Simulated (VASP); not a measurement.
# Electron bands of NiS by spin

NiS (space group P6₃/mmc, No. 194), a = 3.439 Å and c = 5.351 Å. Calculated in VASP with the LDA+U functional (a plane-wave cutoff of 350 eV and 8 × 8 × 4 k-points). The cell of 4 atoms carries a moment of 3.82 μB. Zero is the Fermi level, the same for both spins.

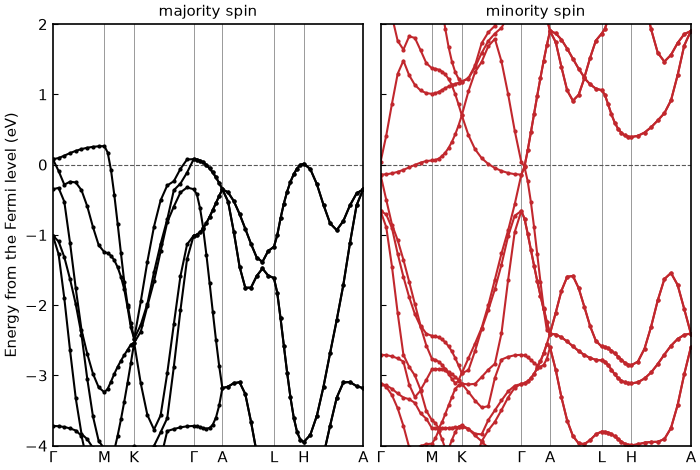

Two majority bands cross the Fermi level. Two minority bands cross the Fermi level. The bands are those of this one magnetic state; whether another order of the moments lies lower isn't tested here.

The run (VASP, SCF and bands, LDA+U, spin-polarised, NiS, 4 atoms, k-mesh 8×8×4, cutoff 350 eV) took 22 s on 4 MPI ranks of Intel Xeon 6975P-C (Granite Rapids), shared host.
